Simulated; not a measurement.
# How AlP expands on heating

AlP in the cubic space group F4̄3m, a = 5.434 Å. Computed with LDA phonons from the program in the quasi-harmonic approximation.

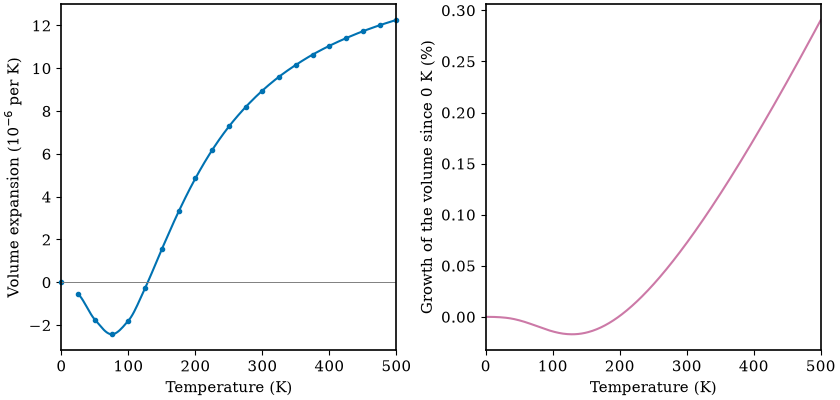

At 300 K the volume grows by 9.0 × 10⁻⁶ per kelvin, which is 3.0 × 10⁻⁶ for a length. Below about 130 K the coefficient is negative: there the crystal contracts as it warms. From 0 to 500 K the volume grows by 0.29 % in all. These are quasi-harmonic values: phonons at several volumes, no other anharmonic effects.

The run (DFPT phonons, LDA, AlP, 2 atoms, k-mesh 8×8×8, cutoff 420 eV, q-mesh 4×4×4) took 37 s on 4 threads of Arm Neoverse V1, shared host.
